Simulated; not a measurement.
# CdS: the band gap under zero-point and thermal motion, part 2 of 5

Aim: by how much do lattice vibrations shift the gap of CdS at 0 K and on heating? The cell was relaxed beforehand at this level; its volume lies 3.9 % under that of the starting entry.

DFT LDA, scalar-relativistic, plane waves, PAW; PAW set soft_1.

So far, gap on the ground-state mesh (eV): step 2 (tight relaxation) 0.947; step 3 (curvature at the band edges) 0.947.

**4. Zone-centre phonons and dielectric response**

Polar scattering is set by the two dielectric constants and the longitudinal optical modes, which linear response at the zone centre gives.

input.yaml reads:

```yaml
crystal:
  lattice:
    - [0.0, 2.8784341537, 2.8784341537]
    - [2.8784341537, 0.0, 2.8784341537]
    - [2.8784341537, 2.8784341537, 0.0]
  atoms:
    - { symbol: Cd, position: [0.0, 0.0, 0.0] }
    - { symbol: S, position: [0.75, 0.75, 0.75] }
kpoints:
  mp_grid: { grid: [8, 8, 8] }
hamiltonian:
  xc: lda
  pseudopotentials: { kind: paw, paw: { folder: soft_1 }, xc_functional: pbe }
scf:
  occupations: { method: fixed }
output:
  eigenvalues: true
phonons:
  method: dfpt
  dielectric: true
  rigid_motions: translations
```

The run is started by

```bash
$ dft run input.yaml --threads 4 --pin off --max-ram 10240MiB --backend cpu --events-out ev --progress --plain --runs-dir out
```

Numbers of over 12 decimals in the logs are rounded to 6 here.

Log:

```text
[...]
Crystal: 2 atoms, lattice volume = 47.698 Å³
Basis set: ecut = 420 eV, 941 PW (Γ), exchange–correlation on 60×60×60 points (8 copies of the dense FFT grid, shifted against one another)
Bands: 17, of which v1, the nominal top of the filled ones, is band 13 counted from 1 (12 counted from 0)
Symmetry: 24 space group operations
k-points: 95 of 512 (irreducible under 4 space group operations, time reversal used)
[...]
SCF iter   1: F=—  HF=-8988.768231 eV  |F-HF|=—  |Δ(HF+E_count)|=         —  Δρ=2.34e-2  dr2=2.23e-1  ethr=3.10e-3  ⟨swp⟩=5.2  Hψ=7254  notcnv=0  defer=183
[...]
SCF iter   8: F=-8988.701797 eV  HF=-8988.701797 eV  |F-HF|=1.09e-11  |Δ(HF+E_count)|=  2.73e-10  Δρ=2.46e-7  dr2=2.02e-11  ethr=1.00e-12  ⟨swp⟩=8.4  Hψ=10041  notcnv=0
SCF 1 converged in 8 iterations: F = -8988.701797 eV  dr2 = 2.02e-11
[...]
DFPT response loops at Γ: preconditioner auto → none (the input reference at scf.mixing.eps_inf says where Resta's filter doesn't serve); β = 0.50; Broyden in place of MSR1
── the response to a field inside a basis, on 10×10×10 k-points: an SCF that follows is theirs, and a resumed run solves both again ──
Bands: 14, of which v1, the nominal top of the filled ones, is band 13 counted from 1 (12 counted from 0)
k-points: 110
[...]
Eigensolver: Dense (110 Hₖ)
SCF iter   1: F=—  HF=-8988.699763 eV  |F-HF|=—  |Δ(HF+E_count)|=         —  Δρ=1.54e-4  dr2=2.31e-6  ethr=1.00e-1
[...]
SCF iter   3: F=-8988.699763 eV  HF=-8988.699763 eV  |F-HF|=4.50e-8  |Δ(HF+E_count)|=   1.26e-7  Δρ=2.30e-5  dr2=6.63e-8  ethr=2.03e-9
SCF 1 converged in 3 iterations: F = -8988.699763 eV  dr2 = 6.63e-8
[...]
WARN: field response: ε∞ stands inside a basis, on 10×10×10 points; the force constants stand on the 8×8×8 k-mesh, whose period is 10.85 times the interband length at k = (0.0000, 0.0000, 0.0000), direct gap 0.947 eV, under 14: take them and everything formed from them as unconverged, and compare with a denser kpoints.mp_grid
SCF converged after 8 iterations
Free energy (F): -8988.701797 eV
[...]
Internal energy: -8988.701797 eV  (E = F + TS)
E sigma→0 (E₀):  -8988.701797 eV
Fermi energy:    7.200050 eV
[...]
--- Band table (eV; the first three rows and the last of 95) ---
  k-point 0: bands = [... 9 lower, -0.1744, 7.2001, 7.2001, 7.2001, 8.1468, 13.5226, 13.5226, 13.5226]
  k-point 1: bands = [... 9 lower, -0.1759, 6.0841, 7.0649, 7.0649, 9.0414, 13.2594, 13.7333, 13.7333]
  k-point 2: bands = [... 9 lower, -0.1703, 4.5298, 6.7621, 6.7621, 9.8212, 13.2923, 14.0569, 14.0569]
  k-point 94: bands = [... 9 lower, 0.5327, 2.9970, 4.6843, 4.8158, 12.4260, 12.6233, 14.2655, 14.9824]
--- Phonons (Γ-DFPT): 2 representative perturbations + reference, on 95 of 512 k-points (Σ response iterations 6) ---
  k mesh reduced under 4 symmetry operations, with k and −k counted as one. Each operation leaves every solved perturbation unchanged. A smaller set is not considered because the run solves the response to a homogeneous field
  ASR residual: 5.669e-5 → 0.000e0 eV/Å²; symmetrization residual: 4.166e-6 eV/Å²
  ASR residual per site (eV/Å²): 2.07e-5 5.67e-5
  Γ frequencies (cm⁻¹): 0.00 0.00 0.00 243.92 243.92 243.92
  ε∞ (high-frequency dielectric tensor):
        6.628998    -0.000000    -0.000000
       -0.000000     6.628998     0.000000
       -0.000000     0.000000     6.628998
  ε⁰ (static dielectric tensor: ions relaxed, cell fixed):
        9.793414    -0.000000    -0.000000
       -0.000000     9.793414    -0.000000
       -0.000000    -0.000000     9.793414
  ε⁰ − ε∞ (ionic part):
        3.164417    -0.000000    -0.000000
       -0.000000     3.164417    -0.000000
       -0.000000    -0.000000     3.164417
  softest optical mode at Γ: 243.92 cm⁻¹; the repairs (sum rule, projections) moved no ω² at Γ by more than (0.83 cm⁻¹)²
  Born effective charges Z* (e; rows j = field, columns β = displacement):
    site 0:
         2.13368   -0.00000   -0.00000
        -0.00000    2.13368    0.00000
        -0.00000    0.00000    2.13368
    site 1:
        -2.13368    0.00000    0.00000
         0.00000   -2.13368   -0.00000
         0.00000   -0.00000   -2.13368
  Z* charge neutrality: 1.786e-4 e pre-enforcement
  solved inside a basis spanned on kpoints, on 10×10×10 k-points transformed towards the longest dipole: ε∞ is read to err by 1.7e-2, Z* by 2.1e-2 e (field_mesh: kpoints solves on kpoints); Z* is corrected for what the basis lacks
  optical modes at Γ without the LO–TO term, one row a degenerate level:
      ω (cm⁻¹)  modes    IR ((D/Å)²/amu)
        243.92      3            12.6313
  optical modes at Γ + LO–TO along q̂ = [1.0000, 0.0000, 0.0000]:
      ω (cm⁻¹)  modes    IR ((D/Å)²/amu)
        243.92      2             8.4209
        296.48      1             4.2104
  optical modes at Γ + LO–TO along q̂ = [0.0000, 1.0000, 0.0000]:
      ω (cm⁻¹)  modes    IR ((D/Å)²/amu)
        243.92      2             8.4209
        296.48      1             4.2104
  optical modes at Γ + LO–TO along q̂ = [0.0000, 0.0000, 1.0000]:
      ω (cm⁻¹)  modes    IR ((D/Å)²/amu)
        243.92      2             8.4209
        296.48      1             4.2104
```

Elapsed: 18 s, on 4 threads of Arm Neoverse V1, shared host; peak memory 0.61 GiB; 67 s of CPU time.

This step gave:

```
Γ frequencies                       : 0, 0, 0, 243.9, 243.9, 243.9 cm⁻¹ (negative: imaginary), no LO-TO term
point group                         : -43m
gap on the ground-state mesh        : 0.9467 eV
direct gap on the ground-state mesh : 0.9467 eV
```

ε∞:

```
6.63 0.00 0.00
0.00 6.63 0.00
0.00 0.00 6.63
```

ε₀ (ions relaxed, fixed cell):

```
9.79 0.00 0.00
0.00 9.79 0.00
0.00 0.00 9.79
```

Born charge (rows field, columns displacement) (e), principal values of the symmetric part by kind of site:

| atom | atoms with these values | low | middle | high | mean |
| --- | --- | --- | --- | --- | --- |
| Cd1 | 1 | 2.13 | 2.13 | 2.13 | 2.13 |
| S2 | 1 | -2.13 | -2.13 | -2.13 | -2.13 |

In full for Cd1:

```
2.13 0.00 0.00
0.00 2.13 0.00
0.00 0.00 2.13
```

Transverse modes. Infrared lines, with heights relative to the strongest:

| position (cm⁻¹) | label | IR intensity ((D/A)^2/amu), degenerate modes summed, relative |
| --- | --- | --- |
| 244 | T2 | 100 |

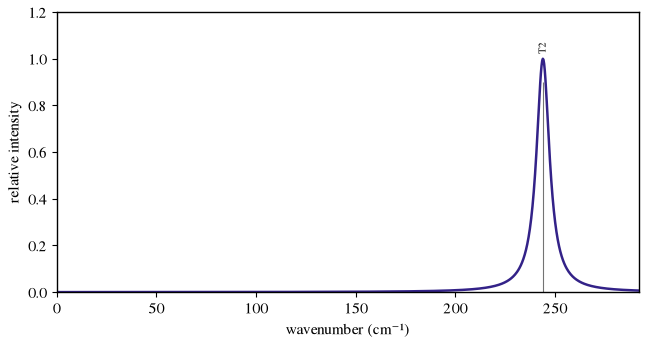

The infrared spectrum, broadened with Lorentzians of width 8 cm⁻¹; bars mark the lines.

No LO-TO term; unit eigenvectors of the mass-weighted matrix. Modes at Γ, with each element's share of the kinetic energy:

| mode | frequency (cm⁻¹) | symmetry | Cd % | S % |
| --- | --- | --- | --- | --- |
| 1 | 0.0 | T2 | 78 | 22 |
| 2 | 0.0 | T2 | 78 | 22 |
| 3 | 0.0 | T2 | 78 | 22 |
| 4 | 243.9 | T2 | 22 | 78 |
| 5 | 243.9 | T2 | 22 | 78 |
| 6 | 243.9 | T2 | 22 | 78 |

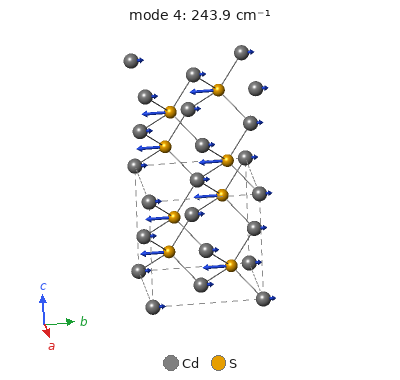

Displacement patterns of mode 4 at Γ; arrows are exaggerated. Bonds to atoms that aren't drawn are left out. 1×1×2 conventional cells are drawn. Some periodic images of atoms are drawn too.

The ions raise the dielectric constant from 6.63 to 9.79, as means over the axes. At Γ itself the modes leave out the LO-TO term; with it the longitudinal polar modes lie above their transverse partners. The program warns that the force constants are not converged on this k-mesh, which bears on the modes and on the static constant.

**5. Phonons**

input.yaml, the sections that differ from step 4:

```yaml
kpoints:
  mp_grid: { grid: [9, 9, 9] }
phonons:
  method: dfpt
  qmesh: [3, 3, 3]
  temperatures: { t_max: 1000, t_step: 50 }
  qpath:
    path:
      - [[0.0, 0.0, 0.0], [-0.5, -0.5, 0.0], [-0.375, -0.375, 0.25]]
      - [[-0.375, 0.0, 0.375], [0.0, 0.0, 0.0], [0.0, 0.0, 0.5], [-0.5, -0.25, 0.25], [-0.5, -0.5, 0.0]]
    npoints: 10
# crystal, hamiltonian, scf, output: as in step 4
```

Log:

```text
Warning: phonons: the dynamical matrix that this run interpolates holds no multipole term above the dipole-dipole one, and a site of this crystal is no centre of inversion, so its interpolated transverse optical and acoustic branches and sound speeds can stay off near Gamma, and the density of states and the thermodynamics with them. What a run solves at a wave vector of phonons.qpoints, Gamma apart, where the deck admits one, is free of this, and under fd what a larger phonons.supercell samples
[...]
Crystal: 2 atoms, lattice volume = 47.698 Å³
Basis set: ecut = 420 eV, 941 PW (Γ), exchange–correlation on 60×60×60 points (8 copies of the dense FFT grid, shifted against one another)
Bands: 17, of which v1, the nominal top of the filled ones, is band 13 counted from 1 (12 counted from 0)
Symmetry: 24 space group operations
k-points: 35 of 729 (time reversal used)
[...]
SCF iter   1: F=—  HF=-8988.768326 eV  |F-HF|=—  |Δ(HF+E_count)|=         —  Δρ=2.34e-2  dr2=2.23e-1  ethr=3.10e-3  ⟨swp⟩=5.2  Hψ=2680  notcnv=0  defer=64
[...]
SCF iter   9: F=-8988.702064 eV  HF=-8988.702064 eV  |F-HF|=3.64e-12  |Δ(HF+E_count)|=  5.46e-12  Δρ=9.45e-9  dr2=1.75e-14  ethr=1.00e-12  ⟨swp⟩=7.5  Hψ=3279  notcnv=0
SCF 1 converged in 9 iterations: F = -8988.702064 eV  dr2 = 1.75e-14
[...]
k-points: 125 of 729 (irreducible under 4 space group operations, time reversal used)
[...]
SCF iter   5: F=-8988.702064 eV  HF=-8988.702064 eV  |F-HF|=7.28e-11  |Δ(HF+E_count)|=  1.64e-11  Δρ=3.73e-7  dr2=7.47e-11  ethr=1.00e-12  ⟨swp⟩=5.7  Hψ=6753  notcnv=0
SCF 2 converged in 5 iterations: F = -8988.702064 eV  dr2 = 7.47e-11
[...]
Bands: 14, of which v1, the nominal top of the filled ones, is band 13 counted from 1 (12 counted from 0)
k-points: 182
[...]
Eigensolver: Dense (182 Hₖ)
SCF iter   1: F=—  HF=-8988.699501 eV  |F-HF|=—  |Δ(HF+E_count)|=         —  Δρ=1.39e-4  dr2=1.55e-6  ethr=1.00e-1
[...]
SCF iter   3: F=-8988.699501 eV  HF=-8988.699501 eV  |F-HF|=7.27e-8  |Δ(HF+E_count)|=   1.23e-7  Δρ=2.20e-5  dr2=7.96e-8  ethr=1.68e-9
SCF 1 converged in 3 iterations: F = -8988.699501 eV  dr2 = 7.96e-8
[...]
DFPT response loops at q = (0, 0, 0.333333) (fractional): preconditioner auto → Resta (q_TF=auto, 2.466 Å⁻¹)  ε∞=8.0 (no band partly filled); β = 1.00, the filter's whole step (`scf.mixing.beta` (0.50) is not read by the response loops at its default; to damp them type it under 1.00, their step now; it binds the ground state too); Broyden in place of MSR1
[...]
SCF converged after 9 iterations
Free energy (F): -8988.702064 eV
[...]
Internal energy: -8988.702064 eV  (E = F + TS)
E sigma→0 (E₀):  -8988.702064 eV
Fermi energy:    7.199720 eV
[...]
--- Band table (eV; the first three rows and the last of 35) ---
  k-point 0: bands = [... 9 lower, -0.1744, 7.1997, 7.1997, 7.1997, 8.1467, 13.5225, 13.5225, 13.5225]
  k-point 1: bands = [... 9 lower, -0.1757, 6.2500, 7.0912, 7.0912, 8.9235, 13.2962, 13.6938, 13.6938]
  k-point 2: bands = [... 9 lower, -0.1730, 4.8751, 6.8336, 6.8336, 9.7030, 13.2102, 14.0058, 14.0058]
  k-point 34: bands = [... 9 lower, 0.4919, 3.0117, 4.5988, 5.0707, 12.3572, 12.4898, 14.0700, 15.4939]
--- Phonons (Γ-DFPT): 2 representative perturbations + reference (Σ response iterations 6) ---
  ASR residual: 9.626e-6 → 0.000e0 eV/Å²; symmetrization residual: 6.118e-6 eV/Å²
  ASR residual per site (eV/Å²): 5.42e-6 9.63e-6
  Γ frequencies (cm⁻¹): 0.00 0.00 0.00 243.93 243.93 243.93
  Unit cell's response to a homogeneous field: 3 representative field directions (Σ response iterations 15)
  ε∞ (high-frequency dielectric tensor):
        6.628777    -0.000000    -0.000000
       -0.000000     6.628777     0.000000
       -0.000000     0.000000     6.628777
  ε⁰ (static dielectric tensor): not given — the deck does not say what the cell's rigid motions are, and on a molecule in a box or a wire the rigid rotations would enter the sum over the modes at Γ. For a crystal or a slab, whose only rigid motions are the translations, set phonons.rigid_motions: translations.
  Born effective charges Z* (e; rows j = field, columns β = displacement):
    site 0:
         2.13376    0.00000   -0.00000
         0.00000    2.13376    0.00000
         0.00000    0.00000    2.13376
    site 1:
        -2.13376   -0.00000    0.00000
        -0.00000   -2.13376   -0.00000
        -0.00000   -0.00000   -2.13376
  Z* charge neutrality: 2.779e-4 e pre-enforcement
  solved inside a basis spanned on the 9×9×9 k-mesh, on 12×12×12 k-points transformed towards the longest dipole: ε∞ is read to err by 1.7e-2, Z* by 2.1e-2 e; Z* is corrected for what the basis lacks
  optical modes at Γ without the LO–TO term, one row a degenerate level:
      ω (cm⁻¹)  modes    IR ((D/Å)²/amu)
        243.93      3            12.6323
  optical modes at Γ + LO–TO along q̂ = [1.0000, 0.0000, 0.0000]:
      ω (cm⁻¹)  modes    IR ((D/Å)²/amu)
        243.93      2             8.4215
        296.49      1             4.2108
  optical modes at Γ + LO–TO along q̂ = [0.0000, 1.0000, 0.0000]:
      ω (cm⁻¹)  modes    IR ((D/Å)²/amu)
        243.93      2             8.4215
        296.49      1             4.2108
  optical modes at Γ + LO–TO along q̂ = [0.0000, 0.0000, 1.0000]:
      ω (cm⁻¹)  modes    IR ((D/Å)²/amu)
        243.93      2             8.4215
        296.49      1             4.2108
--- Phonons (arbitrary-q DFPT): 4 irreducible q on the 3×3×3 mesh ---
  q = [0.0000, 0.0000, 0.0000] (star 1, of the zone-centre solve; hermiticity 2.24e-6, symmetrization 1.31e-12): -0.00 0.00 0.00 243.93 243.93 243.93
  q = [0.0000, 0.0000, 0.3333] (star 8, 2 solved perturbations on 405 of 729 k-point pairs; hermiticity 1.25e-6, symmetrization 5.77e-13): 38.62 38.62 122.08 259.37 259.37 303.81
  q = [0.0000, 0.3333, 0.3333] (star 6, 4 solved perturbations in 720 linear systems a pass and spin channel, the states on 225 of 729 k-point pairs; hermiticity 1.52e-6, symmetrization 3.28e-13): 51.97 51.97 129.94 276.93 276.93 296.95
[...]
sum rule: each row above includes the acoustic sum rule's correction from the zone centre's row sums; it moved no ω² by more than (0.29 cm⁻¹)²
  mesh force constants: q→R imaginary residual 0.00e0; ASR residual 9.626e-6 → 0.000e0 eV/Å²; symmetrization residual 2.665e-15 eV/Å²
  interpolated dispersion: 63 rows × 6 modes
  density of states and harmonic sums: on the 21×21×21 q-mesh, interpolated from the force constants of a 3×3×3 supercell (with the dipole–dipole term)
  largest difference from the sums on the solved wave vectors: F 2.76e-2 eV, S 3.72e-5 and C_V 9.53e-6 eV/K
  zero-point energy: 0.066911 eV/cell   skipped modes (ω ≤ 0): 3   left out of the sums: 5.40e-5 of the cell's modes: C_V's classical limit lies that fraction below 3 k_B per atom; for a crystal, a wire or a layer, F and S can be off by more, and a phonons.interpolated_qmesh denser along its periods is the remedy for the sampling
```

The job ended after 79 s (4 threads; peak memory 1.1 GiB).

Numbers from this step:

```
free energy                         : -8988.7021 eV
energy per atom                     : -4494.3510 eV
ε static absent                     : rigid_motions_undeclared
lowest on path                      : 0 cm⁻¹
zero point energy                   : 0.06691 eV/cell
unstable on mesh                    : no
share imaginary                     : 0
highest frequency                   : 308.5 cm⁻¹
mean frequency                      : 179.9 cm⁻¹
phonon gap                          : 150.3, 243.9 cm⁻¹, widest gap in the spectrum
Debye temperature moment2           : 388 K, from the second moment of the spectrum
log mean frequency                  : 139.1 cm⁻¹
gap on the ground-state mesh        : 0.9470 eV
direct gap on the ground-state mesh : 0.9470 eV
```

LO-TO term included. The phonon branches at the labelled points (cm⁻¹):

| point | branch 1 | branch 2 | branch 3 | branch 4 | branch 5 | branch 6 |
| --- | --- | --- | --- | --- | --- | --- |
| Γ | 0 | 0 | 0 | 244 | 244 | 296 |
| X | 60 | 60 | 151 | 288 | 288 | 302 |
| U | 56 | 72 | 142 | 280 | 288 | 304 |
| jump to K | 56 | 72 | 142 | 280 | 288 | 304 |
| Γ | 0 | 0 | 0 | 244 | 244 | 296 |
| L | 46 | 46 | 137 | 264 | 264 | 309 |
| W | 66 | 67 | 142 | 285 | 288 | 302 |
| X | 60 | 60 | 151 | 288 | 288 | 302 |

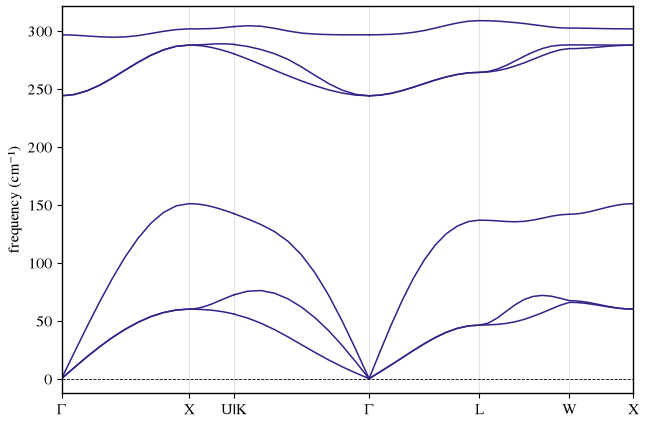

Phonon branches along the path.

The phonon density of states has structure finer than the step of the table below, so its rows give means over 25 cm⁻¹, whole bins alone (the curve runs from 2.5 to 308 cm⁻¹). Peaks (cm⁻¹: height): 57.5: 0.0625, 137.5: 0.0467, 282.5: 0.0693, 302.5: 0.112.

Tetrahedra on 21 21 21, mean over bins of 5 cm⁻¹. Table of phonon density of states by wavenumber; means over each step:

| wavenumber (cm⁻¹) | phonon density of states (1/cm⁻¹/cell) |
| --- | --- |
| 25 | 0.00945 |
| 50 | 0.0497 |
| 75 | 0.0230 |
| 100 | 0.00446 |
| 125 | 0.0216 |
| 150 | 0.0115 |
| 175 | 0 |
| 200 | 0 |
| 225 | 0 |
| 250 | 0.0147 |
| 275 | 0.0608 |

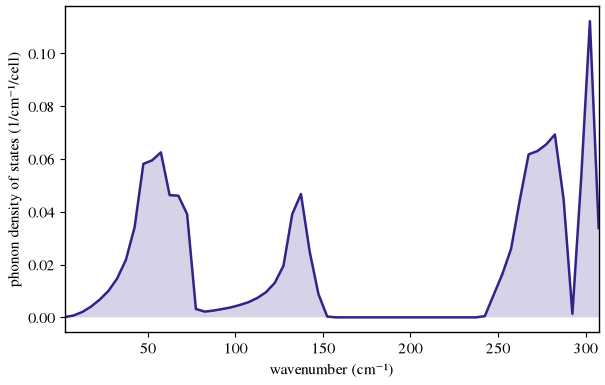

Phonon density of states, plotted against wavenumber.

(Part 2 of 5 ends here.)

[Launcher and loader lines and one remark on files are left out of these logs.]

[Logs are printed without paths, hosts, clocks, repeated set-up lines and the standing remarks that a program may print on its own settings, such as how far it seeks lower states.]

[Hosts, paths, dates, database ids (printed as entryN), source tags and the programs' standing remarks are cut or masked in the printed files.]
